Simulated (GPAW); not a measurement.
System: AgAl₃, space group Pm-3m, 4 atoms in the cell.

```
Ag Al
1.0
     4.08151    0.00000    0.00000
     0.00000    4.08151    0.00000
     0.00000    0.00000    4.08151
Ag Al
1 3
Direct
  0.00000 0.00000 0.00000
  0.50000 0.50000 0.00000
  0.50000 0.00000 0.50000
  0.00000 0.50000 0.50000
```

Level of theory: PBEsol, PAW data sets generated in the run's folder for this functional, no spin polarisation, no spin-orbit coupling, 7×7×7 k mesh, 600 eV cutoff, Fermi-Dirac smearing of 0.05 eV; code GPAW.

Predict the main features of the band structure. The path is Γ–X–M–Γ–R–X|M–R.

A metal: 6 bands cross the Fermi level along this path. Bands cross the Fermi level on every line of the path. At Γ the nearest levels lie 0.17 eV below and 0.39 eV above the Fermi level.

The cell comes from a database of computed structures, and whether it is the stable form of this composition wasn't checked. Bands are joined in order of energy, so crossings between the computed points show as kinks or gaps.

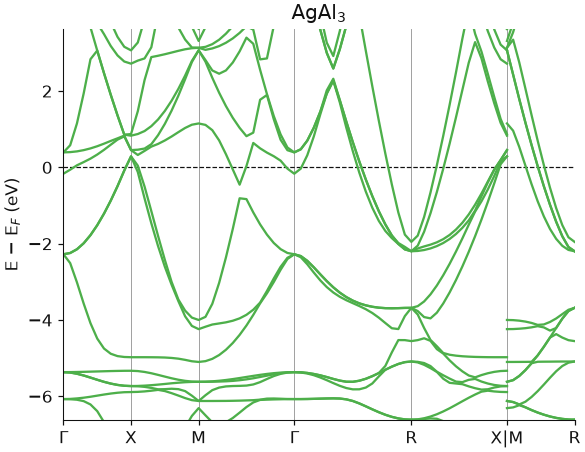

Band structure. Energies are counted from the Fermi level.

Time and hardware: the PBEsol band structure behind this (4 atoms in its input) needed 82 s (wall time) on one thread of Arm Neoverse V1. The host was shared with other jobs.
